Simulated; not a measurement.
# BC+ (singlet): trial inputs and their diagnosis at distance B1–C2 = 1.685 Å

2 inputs are run for BC+ (singlet) as typed; the log has to tell whether the result can be used and what must change.

Method: the settings change from run to run; program: unnamed code, Gaussian basis.

## (1) The geometry

The geometry derives from a PBE0/def2-TZVP stationary point (not a proven minimum). One bond is set to the value named and the two fragments are kept rigid.

2 atoms, charge 1, spin multiplicity 1.

Atoms are counted from 1 here; the program's logs count them from 0.

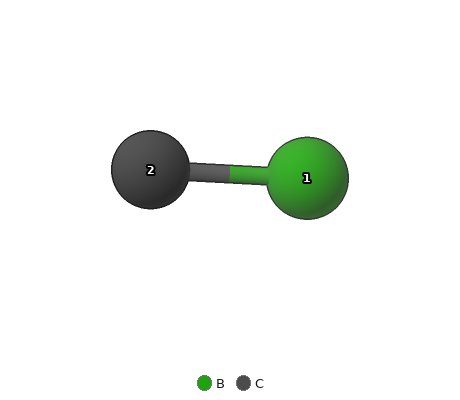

The geometry (boron green, carbon dark grey); atoms are numbered from 1 in the order of the file.

## (2) Attempt 1

The input, in.yaml:

```yaml
crystal:
  periodic: [false, false, false]
  atoms:
    - {symbol: B, position_ang: [0.000000, 0.000000, 0.000000]}
    - {symbol: C, position_ang: [0.000000, 0.000000, 1.685000]}
basis:
  gaussian: {orbitals: cc-pVDZ, fitting: {mean_field: def2-universal-jkfit}}
total_charge: 1
correlation: {method: sc_nevpt2, electrons: outside_noble_gas, active_space: {window: {electrons: 2, orbitals: 2}, places: [1, 2]}}
```

Started as:

```console
$ dft run in.yaml --threads 1 --pin off --events-out ev --progress --plain --max-ram 2393MiB
```

The program printed:

```text
Error: invalid value for `correlation.active_space`: name one of window, places and ras
```

Run time: 0.03 s. Hardware: 1 thread of Arm Neoverse V2, shared host.

Diagnosis: The run was refused. The active space is defined twice. Cure: keep one definition.

## (3) Attempt 2

The input, in.yaml:

```yaml
crystal:
  periodic: [false, false, false]
  atoms:
    - {symbol: B, position_ang: [0.000000, 0.000000, 0.000000]}
    - {symbol: C, position_ang: [0.000000, 0.000000, 1.685000]}
basis:
  gaussian: {orbitals: cc-pVDZ}
total_charge: 1
correlation: {active_space: {ras: {orbitals: [3, 0, 23], electrons: 26, max_holes: 2, max_particles: 2}, fixed_orbitals: true}}
accuracy: high
```

The command is unchanged.

The program printed:

```text
Functional definition: HF
  name "HF"
  cite "Fock, Z. Phys. 61, 126 (1930) doi:10.1007/BF01340294"
  parent pbe
  exchange = exact_x
  correlation = 0
535 factors; integrals over basis functions are off by at most 3.4e-9 eV
mean field evaluation 1: about -1681.5344 eV, gradient 1.8e1 eV
mean field evaluation 2: about -1681.5356 eV, gradient 1.8e1 eV
mean field evaluation 4: about -1682.8678 eV, gradient 6.4e-1 eV
mean field evaluation 8: about -1682.8727 eV, gradient 4.3e-3 eV
mean field evaluation 16: about -1683.4908 eV, gradient 3.3e-1 eV
mean field evaluation 32: about -1682.8727 eV, gradient 4.1e-9 eV
mean field evaluation 64: about -1682.8727 eV, gradient 7.0e-2 eV
mean field evaluation 96: about -1682.8727 eV, gradient 1.7e-4 eV
mean field evaluation 128: about -1682.8727 eV, gradient 1.4e-2 eV
mean field -1683.49514232 eV, -61.8673053662 hartree, gradient 2.7e-8 eV, S^2 0.000000; 11 other end points of the search recorded, 0 dependent functions left out
reference -1683.49514232 eV, -61.8673053662 hartree; 5, 5 occupied and 23, 23 virtual orbitals, 535 factors
Error: 26 electrons in 26 orbitals form no window around the highest filled level of the reference
```

It took 0.24 s on 1 thread of Arm Neoverse V2, shared host.

What is wrong: The run stopped with an error. The electron count of the restricted space is wrong. Fix: count the correlated electrons again.

## (4) How the runs ended

```csv
attempt,level,ended,cause,time
1,"NEVPT2(2,2)/cc-pVDZ",refused,the active space is defined twice,0.03 s
2,CISD/cc-pVDZ,stopped by an error,the electron count of the restricted space is wrong,0.24 s
```

1 refused, 1 stopped by an error.
